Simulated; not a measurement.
# Electron bands of HgTe

Coloradoite (HgTe) in the cubic space group F4̄3m; a = 6.429 Å. The plot shows bands taken from a PBE calculation with spin–orbit coupling by the program (a plane-wave cutoff of 280 eV and 12 × 12 × 12 k-points). Zero is the Fermi level.

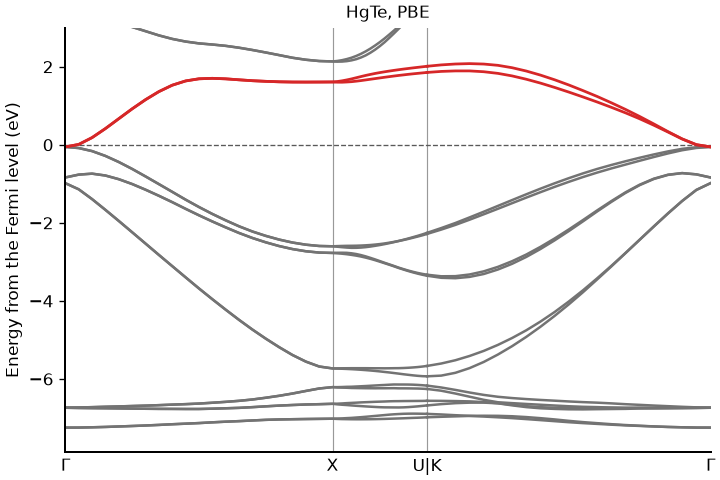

There is no gap: two bands pass through the Fermi level on the path. The lowest of them runs from −0.06 eV at Γ to 1.89 eV between K and Γ (about 10 % of the way from K). Another, higher up, runs from −0.06 eV at Γ to 2.08 eV between K and Γ (about 15 % of the way from K).

The run (SCF and bands, PBE, spin-orbit, HgTe, 2 atoms, k-mesh 12×12×12, cutoff 280 eV) took 12 s on 4 threads of Arm Neoverse V2, shared host.
